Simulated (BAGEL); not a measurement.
# C2H4S (thiirane): HF/aug-cc-pVDZ (density fitting with cc-pvqz-jkfit)

Aim: the vertical ionisation energy of C2H4S (thiirane) at HF/aug-cc-pVDZ (density fitting with cc-pvqz-jkfit), from 2 runs. 

Program for the calculation: BAGEL 1.2.2.

**What was measured.**

From NIST CCCBDB, for the gas: dipole moment 1.85 D.

How close the calculation comes is told below.

**1. The system as given**

The species is C2H4S (7 atoms), meant as a singlet with charge 0. SMILES: `C1CS1`. The shape is that of a PBE0-D4/def2-TZVP optimisation.

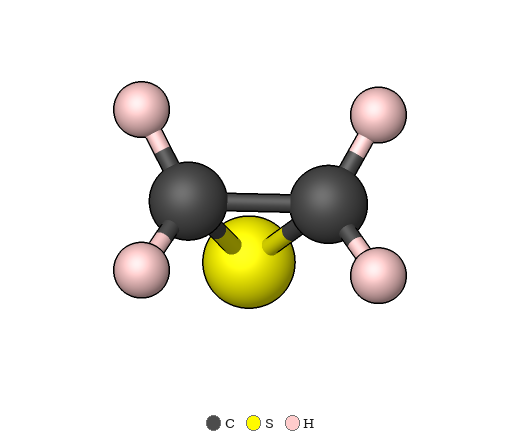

Viewed from a chosen angle; carbon dark grey, sulfur yellow, hydrogen pink.

**2. The energy at HF/aug-cc-pVDZ (density fitting with cc-pvqz-jkfit)**

job.json reads:

```json
{ "bagel": [

{
  "title": "molecule",
  "basis": "aug-cc-pvdz.json",
  "df_basis": "cc-pvqz-jkfit",
  "angstrom": true,
  "geometry": [
    { "atom": "C", "xyz": [      -0.515770,       0.123480,      -0.520180 ] },
    { "atom": "C", "xyz": [       0.600760,      -0.036080,       0.435470 ] },
    { "atom": "S", "xyz": [      -0.898110,      -0.923600,       0.895080 ] },
    { "atom": "H", "xyz": [      -0.448740,      -0.388430,      -1.473330 ] },
    { "atom": "H", "xyz": [      -1.032050,       1.076250,      -0.547280 ] },
    { "atom": "H", "xyz": [       0.855300,       0.806520,       1.068140 ] },
    { "atom": "H", "xyz": [       1.438610,      -0.658150,       0.142080 ] }
  ]
},

{
  "title": "hf"
},

{
  "title": "print",
  "file": "orbitals.molden",
  "orbitals": true
}

]}
```

The basis set aug-cc-pVDZ is read from a file made from the Basis Set Exchange's data (not shown).

Run with:

```sh
$ BAGEL_NUM_THREADS=1 BAGEL job.json > job.out
```

Log:

```text
* using 1 threads per process

  ===============================================================
  ===============================================================

  *** Geometry ***

  { "atom" : "C", "xyz" : [     -0.974664,      0.233343,     -0.982998 ] },
  { "atom" : "C", "xyz" : [      1.135272,     -0.068181,      0.822919 ] },
  { "atom" : "S", "xyz" : [     -1.697182,     -1.745351,      1.691456 ] },
  { "atom" : "H", "xyz" : [     -0.847996,     -0.734026,     -2.784190 ] },
  { "atom" : "H", "xyz" : [     -1.950292,      2.033818,     -1.034209 ] },
  { "atom" : "H", "xyz" : [      1.616283,      1.524102,      2.018492 ] },
  { "atom" : "H", "xyz" : [      2.718579,     -1.243723,      0.268492 ] },

  Number of auxiliary basis functions:      564

  Since a DF basis is specified, we compute 2- and 3-index integrals:
    o Being stored without compression. Storage requirement is 0.054 GB

  Number of basis functions:      109
  Number of electrons      :       32

    * METHOD: MOLECULE                             0.37

  *** RHF ***

  === Nuclear Repulsion ===
   101.8150669852

      * DIIS with orbital gradients will be used.

  === RHF iteration (aug-cc-pvdz.json) ===
      0       -475.39735828          0.01823428           0.08
      1       -475.51545447          0.01331374           0.08
      2       -475.57550921          0.00153786           0.08
      3       -475.57707093          0.00024754           0.09
      4       -475.57711811          0.00010359           0.08
      5       -475.57712589          0.00002463           0.08
      6       -475.57712651          0.00000650           0.08
      7       -475.57712656          0.00000198           0.08
      8       -475.57712657          0.00000074           0.08
      9       -475.57712657          0.00000030           0.08
     10       -475.57712657          0.00000009           0.08
     11       -475.57712657          0.00000002           0.08
     12       -475.57712657          0.00000001           0.08
    * SCF iteration converged.

    * Permanent dipole moment:
           (   -0.494438,    -0.508469,     0.492769) a.u.

    * METHOD: HF                                   1.25

    * METHOD: PRINT                                0.03

  ===============================================================
```

Run time: 1.8 s. Hardware: 1 thread of Arm Neoverse V1, shared host.

**3. The doublet cation, same level**

hf.json reads:

```json
{ "bagel" : [

{
  "title" : "molecule",
  "basis" : "aug-cc-pvdz.json",
  "df_basis" : "cc-pvqz-jkfit",
  "angstrom" : true,
  "geometry" : [
    { "atom" : "C", "xyz" : [      -0.515770,       0.123480,      -0.520180 ] },
    { "atom" : "C", "xyz" : [       0.600760,      -0.036080,       0.435470 ] },
    { "atom" : "S", "xyz" : [      -0.898110,      -0.923600,       0.895080 ] },
    { "atom" : "H", "xyz" : [      -0.448740,      -0.388430,      -1.473330 ] },
    { "atom" : "H", "xyz" : [      -1.032050,       1.076250,      -0.547280 ] },
    { "atom" : "H", "xyz" : [       0.855300,       0.806520,       1.068140 ] },
    { "atom" : "H", "xyz" : [       1.438610,      -0.658150,       0.142080 ] }
  ]
},

{ "title" : "uhf", "charge" : 1, "nopen" : 1 },

{ "title" : "print", "file" : "orbitals.molden", "orbitals" : true }

]}
```

The basis set aug-cc-pVDZ is read from a file made from the Basis Set Exchange's data (not shown).

Run with:

```sh
$ BAGEL_NUM_THREADS=1 BAGEL hf.json > hf.out
```

Log:

```text
* using 1 threads per process

  ===============================================================
  ===============================================================

  *** Geometry ***

  { "atom" : "C", "xyz" : [     -0.974664,      0.233343,     -0.982998 ] },
  { "atom" : "C", "xyz" : [      1.135272,     -0.068181,      0.822919 ] },
  { "atom" : "S", "xyz" : [     -1.697182,     -1.745351,      1.691456 ] },
  { "atom" : "H", "xyz" : [     -0.847996,     -0.734026,     -2.784190 ] },
  { "atom" : "H", "xyz" : [     -1.950292,      2.033818,     -1.034209 ] },
  { "atom" : "H", "xyz" : [      1.616283,      1.524102,      2.018492 ] },
  { "atom" : "H", "xyz" : [      2.718579,     -1.243723,      0.268492 ] },

  Number of auxiliary basis functions:      564

  Since a DF basis is specified, we compute 2- and 3-index integrals:
    o Being stored without compression. Storage requirement is 0.054 GB

  Number of basis functions:      109
  Number of electrons      :       32

    * METHOD: MOLECULE                             0.36

  *** Open-shell HF ***

  === Nuclear Repulsion ===
   101.8150669852

      * DIIS with orbital gradients will be used.

  === UHF iteration (aug-cc-pvdz.json) ===
      0       -475.07758556          0.03327549           0.16
      1       -475.22047628          0.02461667           0.16
      2       -475.26416590          0.01289657           0.16
      3       -475.28637096          0.00192507           0.16
      4       -475.28730602          0.00036926           0.16
      5       -475.28736219          0.00010370           0.16
      6       -475.28738013          0.00001804           0.16
      7       -475.28738462          0.00000595           0.16
      8       -475.28738739          0.00000243           0.16
      9       -475.28738876          0.00000153           0.16
     10       -475.28738965          0.00000101           0.16
     11       -475.28738999          0.00000034           0.16
     12       -475.28739001          0.00000010           0.16
     13       -475.28739001          0.00000005           0.16
     14       -475.28739001          0.00000002           0.17
     15       -475.28739001          0.00000001           0.16
    * SCF iteration converged.

    * S^2 (UHF) is 0.7659

    * Permanent dipole moment:
           (   -0.253482,    -0.260675,     0.252626) a.u.

    * METHOD: UHF                                  2.79

    * METHOD: PRINT                                0.03

  ===============================================================
```

It took 3.6 s on 1 thread of Arm Neoverse V1, shared host.

**4. Results**

At HF/aug-cc-pVDZ (density fitting with cc-pvqz-jkfit):

```
                                          quantity          value
                       singlet C2H4S: total energy  -475.57713 Eh
                      singlet C2H4S: dipole moment         2.20 D
                        singlet C2H4S: HOMO energy       -9.41 eV
                        singlet C2H4S: LUMO energy        1.02 eV
                      singlet C2H4S: HOMO–LUMO gap       10.43 eV
                      doublet cation: total energy  -475.28739 Eh
                              doublet cation: ⟨S²⟩          0.766
vertical ionisation energy (to the doublet cation)       7.884 eV
```

**Reading.** The vertical ionisation energy comes to 7.88 eV (761 kJ/mol). −ε(HOMO) before ionisation, 9.41 eV, is 1.53 eV above this ionisation energy. At HF/aug-cc-pVDZ: The measured dipole moment is 1.85 D (NIST CCCBDB); the computed value is 0.35 D (19 %) too high.
